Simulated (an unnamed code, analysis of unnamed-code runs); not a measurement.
**V_C (C site 1) in SiC (F-43m), charge +1**

Aim: the structure, spin and electronic states of V_C (C site 1) in SiC (F-43m) with charge +1. The model is a cell of 250 host atoms with 1 C taken out.

Method: plane-wave PAW DFT, LDA; relaxation and single points of a defect supercell at fixed charge in a uniform background, in the unnamed code.

## 1. Set-up

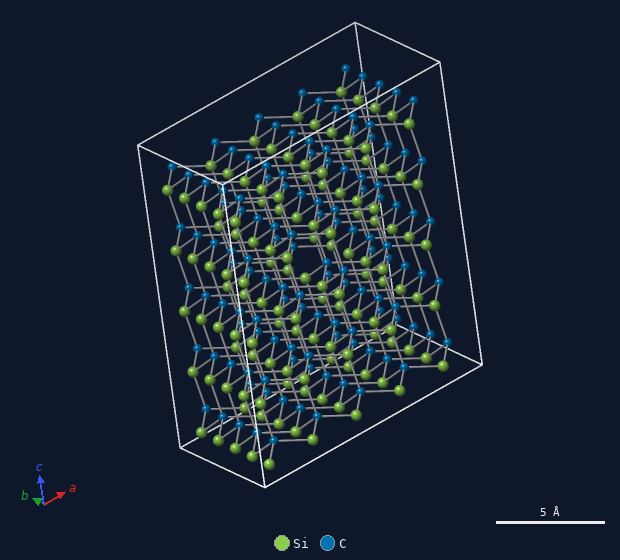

Start, viewed slightly off an axis; silicon green, carbon blue.

The cell holds 249 atoms: 125 Si and 124 C. Cell: a = 15.305 Å, b = 15.305 Å, c = 15.305 Å, α = 60.0°, β = 60.0°, γ = 60.0°. It derives from SiC (space group F-43m). Nearest the centre at fractional (0.450, 0.450, 0.450): Si126 at 1.87 Å, Si134 at 1.87 Å, Si174 at 1.87 Å, Si125 at 1.87 Å, C135 at 3.06 Å, C175 at 3.06 Å, C127 at 3.06 Å, C78 at 3.06 Å. The cell carries charge +1.

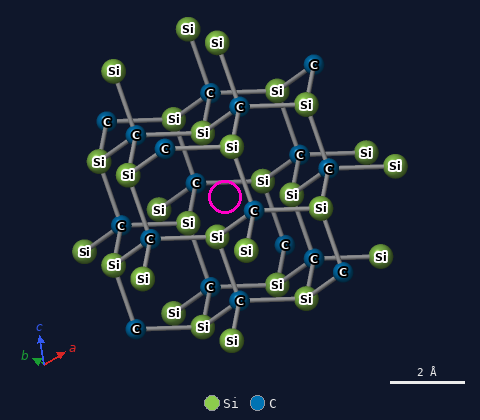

The atoms within 5 Å of the centre. A ring marks the centre wherever it is empty.

The host's dielectric constants go in as inputs: 7.01 for the electrons alone, 10.34 with the ions, computed on the host (DFPT, PBEsol, on the LDA cell), and a cell off the functional's own equilibrium shifts the ionic part.

The cell's shortest repeat is 15.3 Å.

Spin is on, and the cell's moment is fixed at 1 μB.

## 2. Geometry, LDA

Each atom starts 0.05 Å or so off its site in a random direction: a symmetric start keeps its symmetry, and would miss off-centre moves and Jahn–Teller distortions. Forces are taken at the zone centre alone. The cell holds 1 electron fewer than the neutral one, with a uniform background that keeps it neutral on the whole. The electron count is odd, so at least one spin is unpaired; this run locks the moment at 1 μB.

File qp1_M1.relax_smeared/input.yaml:

```yaml
crystal:
  lattice:
    - [0.0, 2.16448637, 2.16448637]
    - [2.16448637, 0.0, 2.16448637]
    - [2.16448637, 2.16448637, 0.0]
  atoms:
    - { symbol: Si, position: [0.0, 0.0, 0.0] }
    - { symbol: C, position: [0.25, 0.25, 0.25] }
  supercell: [5, 5, 5]
  defects: [{ vacancy: 125 }]
total_charge: 1
basis:
  ecutwfc: 420
  xc_grid: 2
hamiltonian:
  xc: lda
kpoints:
  mp_grid: { grid: [1, 1, 1] }
magnetization:
  spin_polarized: true
  initial_magnetization: 1
  spin_locking: { lock_magnetization: hard }
scf:
  occupations: { method: fermi_dirac, width: 0.01 }
  max_iter: 100
output:
  forces: true
  charged_corrections: { epsilon: 7.01, static_epsilon: 10.34 }
relax:
  f_tol: 0.01
  max_steps: 80
  random_displacement: { amplitude: 0.05, seed: 7 }
checkpoint:
  write: "../qp1_M1.relax_smeared.run"
  compress: false
  write_wavefunctions: true
  write_every: 100000
```

On the command line:

```console
> dft run input.yaml --threads 8 --pin off --max-ram 18841MiB --backend cpu --events-out ev --progress --plain --runs-dir out
```

Numbers of over 12 decimals in the logs are rounded to 6 here.

The log of the run:

```text
[... repeated set-up lines and file paths are left out, and long positions are rounded to six places ...]
Engine: dft, aarch64-unknown-linux-gnu
Pseudopotentials: kind: paw
Pseudopotential: Si, paw, valence charge 4, recommended cutoff 420 eV (normal), Si.paw
Pseudopotential: C, paw, valence charge 4, recommended cutoff 420 eV (normal), C.paw
Functional definition: SPW92
  exchange = slater_x
  correlation = pw_c
Crystal: 249 atoms, lattice volume = 2535.155 Å³
Basis set: ecut = 420 eV, 49757 PW (Γ), exchange–correlation on 216×216×216 points (8 copies of the dense FFT grid, shifted against one another)
Bands: 747, of which v1, the nominal top of the filled ones, is band 498 counted from 1 (497 counted from 0)
Symmetry: 1 space group operations
k-points: 1
Non-local potential: Si, projectors of the file, l = 0: 2, l = 1: 2, l = 2: 2
Non-local potential: C, projectors of the file, l = 0: 2, l = 1: 2, l = 2: 1
PAW form: soft (Blöchl's): semilocal exchange-correlation on the pseudo side does not see the compensation charge
PAW frozen core: Si, regenerated for the run's functional, and the local potential with it (the file was generated under x = pbe(κ = 0.804, μ = 0.219515), c = pbe(β = 0.066725))
PAW frozen core: C, regenerated for the run's functional, and the local potential with it (the file was generated under x = pbe(κ = 0.804, μ = 0.219515), c = pbe(β = 0.066725))
PAW one-centre angular grid: Si, 110 points (default); XC on 64 Gauss nodes
PAW one-centre angular grid: C, 110 points (default); XC on 64 Gauss nodes
Initial density: superposition of atomic densities (chi_scale 0.1, normalization cell)
Starting moments: Σ|m| = 1 μB on 249 of 249 sites
Initial wavefunctions: pseudopotential atomic-orbital guess
Functional: x = slater, c = lda
SCF iter   1: F=—  HF=-106518.173768 eV  |F-HF|=—  |Δ(HF+E_count)|=         —  Δρ=7.88e-2 (↑7.85e-2 ↓7.88e-2)  dr2=7.72e2  dr2_m=1.65e-3  M=1.000 μB ∫|m|=1.000 μB  β_m=0.30  ethr=3.10e-3  ⟨swp⟩=5.0  Hψ=6154  notcnv=0  defer=444
preconditioner: auto → Kerker (q_TF=auto, 2.335 Å⁻¹)  [metal: Δε(μ)=0.011 eV  Ē_g=12.988 eV  σ=0.010 eV  W_gap=0.28  n_scr=536 (ndim 8)  ℏωp=23.3 eV  f_vac=0.000  D(μ)=49.49/eV (n_scr^D=282)]
spin=Collinear: Kerker preconditioning applied to the charge; magnetization (m = ρ↑ − ρ↓) channel mixes plain (no charge-response kernel on spin).
SCF iter   2: F=—  HF=-106370.106745 eV  |F-HF|=—  |Δ(HF+E_count)|=    1.48e2  Δρ=4.82e-2 (↑4.80e-2 ↓4.82e-2)  dr2=2.96e2  dr2_m=9.19e-4  M=1.000 μB ∫|m|=1.001 μB  β_m=0.53  ethr=3.10e-3  ⟨swp⟩=3.0  Hψ=2725  notcnv=0  defer=477
SCF iter   3: F=—  HF=-106278.578948 eV  |F-HF|=—  |Δ(HF+E_count)|=    9.15e1  Δρ=1.09e-2 (↑1.08e-2 ↓1.09e-2)  dr2=9.99e0  dr2_m=7.79e-3  M=1.000 μB ∫|m|=1.030 μB  β_m=0.76  ethr=3.10e-3  ⟨swp⟩=3.0  Hψ=2744  notcnv=0  defer=477
SCF iter   4: F=—  HF=-106275.943416 eV  |F-HF|=—  |Δ(HF+E_count)|=    2.64e0  Δρ=2.21e-3 (↑2.21e-3 ↓1.74e-3)  dr2=5.53e-1  dr2_m=1.18e-2  M=1.000 μB ∫|m|=1.087 μB  β_m=0.88  ethr=1.00e-3  ⟨swp⟩=3.0  Hψ=1763  notcnv=0  defer=470
SCF iter   5: F=—  HF=-106275.901570 eV  |F-HF|=—  |Δ(HF+E_count)|=   4.18e-2  Δρ=1.88e-3 (↑1.88e-3 ↓5.41e-4)  dr2=2.95e-1  dr2_m=1.71e-2  M=1.000 μB ∫|m|=1.038 μB  β_m=0.78  ethr=5.56e-5  ⟨swp⟩=3.5  Hψ=1829  notcnv=0  defer=470
SCF iter   6: F=—  HF=-106275.888230 eV  |F-HF|=—  |Δ(HF+E_count)|=   1.33e-2  Δρ=9.07e-4 (↑9.07e-4 ↓3.34e-4)  dr2=6.79e-2  dr2_m=3.64e-3  M=1.000 μB ∫|m|=1.066 μB  β_m=0.70  ethr=2.97e-5  ⟨swp⟩=3.5  Hψ=1826  notcnv=0  defer=470
SCF iter   7: F=—  HF=-106275.880873 eV  |F-HF|=—  |Δ(HF+E_count)|=   7.36e-3  Δρ=4.62e-4 (↑4.62e-4 ↓1.30e-4)  dr2=1.53e-2  dr2_m=1.13e-3  M=1.000 μB ∫|m|=1.051 μB  β_m=0.80  ethr=6.83e-6  ⟨swp⟩=2.5  Hψ=1759  notcnv=0  defer=471
SCF iter   8: F=—  HF=-106275.879536 eV  |F-HF|=—  |Δ(HF+E_count)|=   1.34e-3  Δρ=1.78e-4 (↑1.78e-4 ↓3.78e-5)  dr2=2.28e-3  dr2_m=1.72e-4  M=1.000 μB ∫|m|=1.045 μB  β_m=0.82  ethr=1.54e-6  ⟨swp⟩=2.5  Hψ=1405  notcnv=0  defer=471
SCF iter   9: F=—  HF=-106275.879526 eV  |F-HF|=—  |Δ(HF+E_count)|=   9.38e-6  Δρ=2.80e-5 (↑2.80e-5 ↓1.09e-5)  dr2=5.46e-5  dr2_m=4.40e-6  M=1.000 μB ∫|m|=1.043 μB  β_m=0.80  ethr=2.29e-7  ⟨swp⟩=2.0  Hψ=1739  notcnv=0  defer=471
SCF iter  10: F=—  HF=-106275.879523 eV  |F-HF|=—  |Δ(HF+E_count)|=   3.23e-6  Δρ=7.53e-6 (↑7.53e-6 ↓4.39e-6)  dr2=4.53e-6  dr2_m=2.51e-7  M=1.000 μB ∫|m|=1.043 μB  β_m=0.76  ethr=5.49e-9  ⟨swp⟩=2.0  Hψ=1970  notcnv=0  defer=471
SCF iter  11: F=—  HF=-106275.879523 eV  |F-HF|=—  |Δ(HF+E_count)|=   2.82e-7  Δρ=3.72e-6 (↑3.72e-6 ↓1.37e-6)  dr2=8.91e-7  dr2_m=8.25e-8  M=1.000 μB ∫|m|=1.043 μB  β_m=0.72  ethr=2.51e-10  ⟨swp⟩=3.0  Hψ=3309  notcnv=0
SCF iter  12: F=-106275.879523 eV  HF=-106275.879523 eV  |F-HF|=7.55e-8  |Δ(HF+E_count)|=   4.02e-8  Δρ=1.26e-6 (↑1.26e-6 ↓4.95e-7)  dr2=1.14e-7  dr2_m=8.85e-9  M=1.000 μB ∫|m|=1.043 μB  ethr=8.96e-11  ⟨swp⟩=3.0  Hψ=2809  notcnv=0
SCF 1 converged in 12 iterations: F = -106275.879523 eV  dr2 = 1.14e-7
  greatest PAW one-centre occupation: 0.655 electrons in one spin orbital (limit 2), on the Si atom at site 173 (counted from 0), in its partial waves of l = 0
relax step   1: F+E_penalty+E_count = -106275.87952254 eV  Δ(F+E_penalty+E_count) = +0.000e0 eV  max|allowed force component| = 2.413e0 eV/Å  Δτ_max = 0.0000 Å  (12 SCF iters, dr2 threshold 2.50e-6 eV, accepted)
[... the SCF cycles and remarks between the steps are left out from here to the last step ...]
relax step   2: F+E_penalty+E_count = -106282.14746180 eV  Δ(F+E_penalty+E_count) = -6.268e0 eV  max|allowed force component| = 1.196e0 eV/Å  Δτ_max = 0.1132 Å  (7 SCF iters, dr2 threshold 1.00e-4 eV, accepted)
relax step   3: F+E_penalty+E_count = -106284.20871444 eV  Δ(F+E_penalty+E_count) = -2.061e0 eV  max|allowed force component| = 1.610e-1 eV/Å  Δτ_max = 0.0430 Å  (7 SCF iters, dr2 threshold 8.94e-5 eV, accepted)
relax step   4: F+E_penalty+E_count = -106284.25052888 eV  Δ(F+E_penalty+E_count) = -4.181e-2 eV  max|allowed force component| = 3.917e-1 eV/Å  Δτ_max = 0.0844 Å  (10 SCF iters, dr2 threshold 1.62e-6 eV, accepted)
relax step   5: F+E_penalty+E_count = -106284.14170356 eV  Δ(F+E_penalty+E_count) = +1.088e-1 eV  max|allowed force component| = 6.763e-1 eV/Å  Δτ_max = 0.1009 Å  (5 SCF iters, dr2 threshold 9.59e-6 eV, rejected (line search))
relax step   6: F+E_penalty+E_count = -106284.28387918 eV  Δ(F+E_penalty+E_count) = -3.335e-2 eV  max|allowed force component| = 2.195e-1 eV/Å  Δτ_max = 0.0201 Å  (8 SCF iters, accepted)
relax step   7: F+E_penalty+E_count = -106284.29356623 eV  Δ(F+E_penalty+E_count) = -9.687e-3 eV  max|allowed force component| = 5.449e-2 eV/Å  Δτ_max = 0.0234 Å  (4 SCF iters, dr2 threshold 1.51e-5 eV, accepted)
relax step   8: F+E_penalty+E_count = -106284.29477536 eV  Δ(F+E_penalty+E_count) = -1.209e-3 eV  max|allowed force component| = 1.044e-2 eV/Å  Δτ_max = 0.0046 Å  (5 SCF iters, dr2 threshold 1.86e-7 eV, accepted)
SCF iter   1: F=—  HF=-106284.294607 eV  |F-HF|=—  |Δ(HF+E_count)|=         —  Δρ=2.32e-5 (↑2.32e-5 ↓2.16e-5)  dr2=6.03e-5  dr2_m=6.77e-7  M=1.000 μB ∫|m|=1.012 μB  β_m=0.30  ethr=1.67e-7  ⟨swp⟩=4.0  Hψ=3420  notcnv=0  defer=470
SCF iter   2: F=—  HF=-106284.294840 eV  |F-HF|=—  |Δ(HF+E_count)|=   2.32e-4  Δρ=1.63e-5 (↑1.63e-5 ↓1.49e-5)  dr2=2.64e-5  dr2_m=3.87e-7  M=1.000 μB ∫|m|=1.012 μB  β_m=0.61  ethr=6.06e-9  ⟨swp⟩=2.0  Hψ=1722  notcnv=0  defer=470
SCF iter   3: F=—  HF=-106284.294832 eV  |F-HF|=—  |Δ(HF+E_count)|=   7.76e-6  Δρ=2.65e-6 (↑2.65e-6 ↓2.29e-6)  dr2=5.51e-7  dr2_m=1.39e-8  M=1.000 μB ∫|m|=1.012 μB  β_m=0.68  ethr=2.65e-9  ⟨swp⟩=2.0  Hψ=1975  notcnv=0  defer=470
SCF iter   4: F=-106284.294832 eV  HF=-106284.294832 eV  |F-HF|=1.79e-8  |Δ(HF+E_count)|=   9.54e-8  Δρ=6.43e-7 (↑6.43e-7 ↓6.27e-7)  dr2=4.25e-8  dr2_m=5.52e-10  M=1.000 μB ∫|m|=1.012 μB  ethr=1.01e-11  ⟨swp⟩=4.0  Hψ=3499  notcnv=0
SCF 9 converged in 4 iterations: F = -106284.294832 eV  dr2 = 4.25e-8
relax step   9: F+E_penalty+E_count = -106284.29483194 eV  Δ(F+E_penalty+E_count) = -5.657e-5 eV  max|allowed force component| = 3.935e-3 eV/Å  Δτ_max = 0.0019 Å  (4 SCF iters, accepted)
NSCF: frozen V_eff on 1 k-points
the band table was solved once a step of the walk had ended and its energy, with any forces and stress, was formed, with the checks that follow a solve (6548 applications of the Hamiltonian). They found nothing against the state; [...]
SCF converged after 4 iterations
Magnetization: 1.0000 μB (498.0000 up, 497.0000 down)
Absolute magnetization: 1.0166 μB (∫|ρ↑−ρ↓|, with the PAW one-centre terms)
Spin contamination: 0.0001 ħ² per cell (⟨S²⟩ above its minimum at these occupations)
Per-site moments (μB) at R_I (Å): [(0.000307404, 0.773225), (9.03838865404992e-5, 0.772543), (0.000851727, 0.772572), [... 246 left out ...]
Free energy (F): -106284.294832 eV
Harris-Foulkes:  -106284.294832 eV  (|F-HF|=1.79e-8)
Internal energy: -106284.272889 eV  (E = F + TS)
E sigma→0 (E₀):  -106284.283861 eV
Entropy (-TS):   -0.021943 eV (-0.088 meV/atom)
Fermi energy:    11.231244 (↑ 11.231244, ↓ 10.360994) eV
--- Per-component energies (eV) ---
  E_band       = 3546.780622
  E_kinetic    = 17002.989811
  E_local      = -13309.556079  (includes V_loc(G=0)·N_el)
  E_nonlocal   = 6736.603458
  E_hartree    = 4043.013965
  E_xc         = -13071.263933
  E_vxc        = -13650.744550  (∫ρ·V_xc dr)
  E_paw        = -72169.935871  (= ΣΔE_a)
  E_vpaw       = -1318.541945  (= ΣTr[D̂ρ^β])
  E_aug_tail   = 0.001968  (compensation charges beyond the density's cutoff)
  E_ewald      = -35534.458781
  E_core_change = 18.332571  (= ΣΔE_core)
  E_smearing   = -0.021943  (= −TS)
  E_closure    = -0.000000  (closes the sum)
  E_deformation_potential = 18.390416  (in the stress; not in F)
  Σ components = -106284.294832   (vs F -106284.294832, Δ=0.00e0)
--- Forces (eV/Å), atoms counted from 1 ---
  atom   1  Si    -0.00039330     0.00060228    -0.00000389
  atom   2  C      0.00002574    -0.00023062    -0.00000733
  [... 73 atoms left out ...]
  atom  76  C      0.00084094    -0.00127543    -0.00153966
  [... 1 atom left out ...]
  atom  78  C      0.00252804     0.00067901    -0.00178848
  [... 7 atoms left out ...]
  atom  86  C      0.00015771     0.00009825     0.00058084
  [... 37 atoms left out ...]
  atom 124  C     -0.00176511    -0.00121533     0.00051368
  atom 125  Si     0.00095480     0.00145696     0.00052059
  atom 126  Si    -0.00129288    -0.00123550     0.00036634
  atom 127  C      0.00155912     0.00190340    -0.00068455
  [... 6 atoms left out ...]
  atom 134  Si     0.00188375    -0.00264336     0.00120803
  [... 30 atoms left out ...]
  atom 165  C     -0.00085710     0.00122219     0.00141146
  [... 8 atoms left out ...]
  atom 174  Si     0.00029872    -0.00112353    -0.00174546
  [... 75 atoms left out ...]
  max |Σ_I F_I| component: 9.48e-5 eV/Å
--- Charged-cell corrections in eV (Makov–Payne, q = +1.000 e, ε = 10.340) ---
  F (periodic)     = -106284.294832  (uncorrected; the corrections below are reported, never added to it)
  E_corr1          = +0.147493  (monopole, q²α_M/2εL)
  F Makov-Payne    = -106284.147339  (F + E_corr1; no measured alignment; for a localised charge, not one spread in a band: unchecked)
  no potential alignment in this run, which stands beside a crystal: run the host's input off dft write-host-input, and read the two finished runs by dft place-levels (neither reads a slab, a wire or a sheet, whose cell leaves a vacuum)
--- Band table (eV) ---
  k-point 0 ↑: bands = ["-6.0014", "-5.2625", "-5.2625", "-5.2622", [... 739 left out ...] "17.7683", "17.7740", "17.7740", "17.7741"]
  k-point 0 ↓: bands = ["-5.9964", "-5.2580", "-5.2580", "-5.2578", [... 739 left out ...] "17.7728", "17.7790", "17.7791", "17.7792"]
--- Relaxed structure (9 steps of the walk, 8 accepted, 0 SCFs on fresh bases) ---
  F+E_penalty+E_count = -106284.29483194 eV   max|allowed force component| = 3.935e-3 eV/Å
  atoms:
    - { symbol: Si, position: [7.989297591817102e-5, 3.0049705791110312e-5, 0.000139] }
    - { symbol: C, position: [0.050092, 0.050038, 0.050149] }
    [... 73 atoms left out ...]
    - { symbol: C, position: [0.249985, 0.450602, 0.450705] }
    [... 1 atom left out ...]
    - { symbol: C, position: [0.249984, 0.450603, 0.649110] }
    [... 7 atoms left out ...]
    - { symbol: C, position: [0.250003, 0.648991, 0.450704] }
    [... 37 atoms left out ...]
    - { symbol: C, position: [0.450650, 0.450603, 0.250043] }
    - { symbol: Si, position: [0.396702, 0.396670, 0.396759] }
    - { symbol: Si, position: [0.396700, 0.396665, 0.610285] }
    - { symbol: C, position: [0.450651, 0.450605, 0.649110] }
    [... 6 atoms left out ...]
    - { symbol: Si, position: [0.396763, 0.610005, 0.396819] }
    [... 30 atoms left out ...]
    - { symbol: C, position: [0.649041, 0.249942, 0.450709] }
    [... 8 atoms left out ...]
    - { symbol: Si, position: [0.610231, 0.396665, 0.396755] }
    [... 75 atoms left out ...]
```

It took 11 min on 8 threads of Arm Neoverse V1, shared host; peak memory 9.7 GiB.

Relaxation path:

| step | energy less that of the first step (eV) | largest force component (eV/Å) |
| --- | --- | --- |
| 1 | 0.0000 | 2.4135 |
| 2 | -6.2679 | 1.1958 |
| 3 | -8.3292 | 0.1610 |
| 4 | -8.3710 | 0.3917 |
| 5 | -8.2622 | 0.6763 |
| 6 | -8.4044 | 0.2195 |
| 7 | -8.4140 | 0.0545 |
| 8 | -8.4153 | 0.0104 |
| 9 | -8.4153 | 0.0039 |

Relaxation step 5 was tried and not accepted.

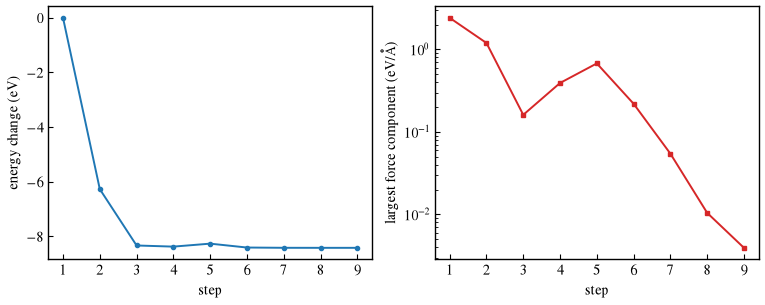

Energy and largest force along the relaxation.

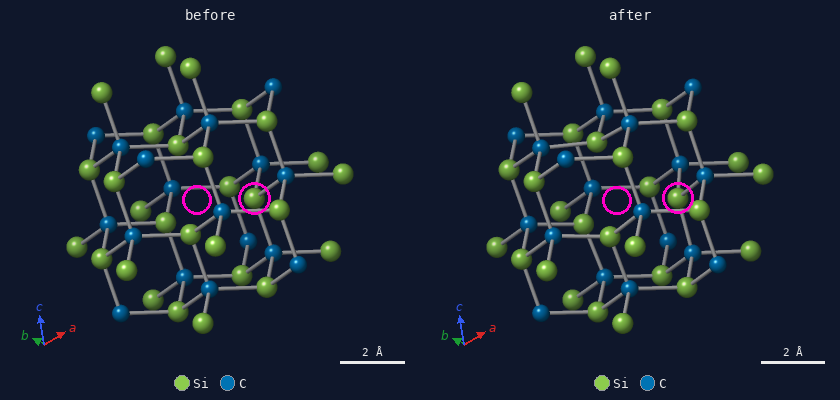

Before and after: the atoms that start within 5 Å of the centre. Si174, which moves most, is ringed if it is among them. A ring with no atom in it marks the empty centre.

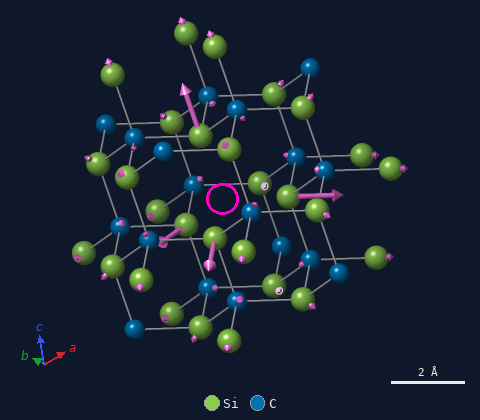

Displacements in the relaxation from the typed sites near the centre, exaggerated, the mean shift taken out; the longest in the cell stands for 0.13 Å. A ring marks the centre wherever it is empty.

The atoms that moved most (Å, from the sites as typed, ahead of the random displacement, the mean shift of all atoms taken out):

| atom | dx | dy | dz | length |
| --- | --- | --- | --- | --- |
| Si174 | -0.073 | 0.073 | 0.073 | 0.127 |
| Si126 | 0.073 | 0.073 | -0.073 | 0.127 |
| Si125 | -0.073 | -0.073 | -0.073 | 0.127 |
| Si134 | 0.072 | -0.072 | 0.072 | 0.125 |
| Si79 | 0.012 | 0.013 | -0.012 | 0.022 |
| Si222 | -0.012 | 0.013 | 0.012 | 0.022 |
| Si128 | 0.012 | 0.012 | -0.013 | 0.021 |
| Si75 | -0.013 | -0.012 | -0.012 | 0.021 |

The largest force component ends at 0.0039 eV/Å, within the tolerance of 0.01 eV/Å. The energy fell by 8.42 eV, counted from the randomly displaced start.

The atoms nearest to the centre after the run:

| atom | distance (Å) |
| --- | --- |
| Si125 | 1.998 |
| Si134 | 2.000 |
| Si174 | 2.002 |
| Si126 | 2.003 |
| C124 | 3.051 |
| C76 | 3.051 |
| C116 | 3.052 |
| C133 | 3.053 |
| C86 | 3.053 |
| C173 | 3.054 |
| C165 | 3.054 |
| C78 | 3.054 |
| C118 | 3.055 |
| C135 | 3.056 |
| C175 | 3.057 |
| C127 | 3.057 |

(Continued in part 2 of 2.)

[Logs are printed without paths, hosts, clocks, repeated set-up lines and the standing remarks that a program may print on its own settings, such as how far it seeks lower states.]

[Hosts, paths, dates, database ids (printed as entryN), source tags and the programs' standing remarks are cut or masked in the printed files.]

[A defect's name tells the site on which it was built; relaxed atoms can leave that site.]

[For some hosts the program warned that the k-mesh of the response run may be too coarse for force constants and the static dielectric constant; such warnings are not shown here.]
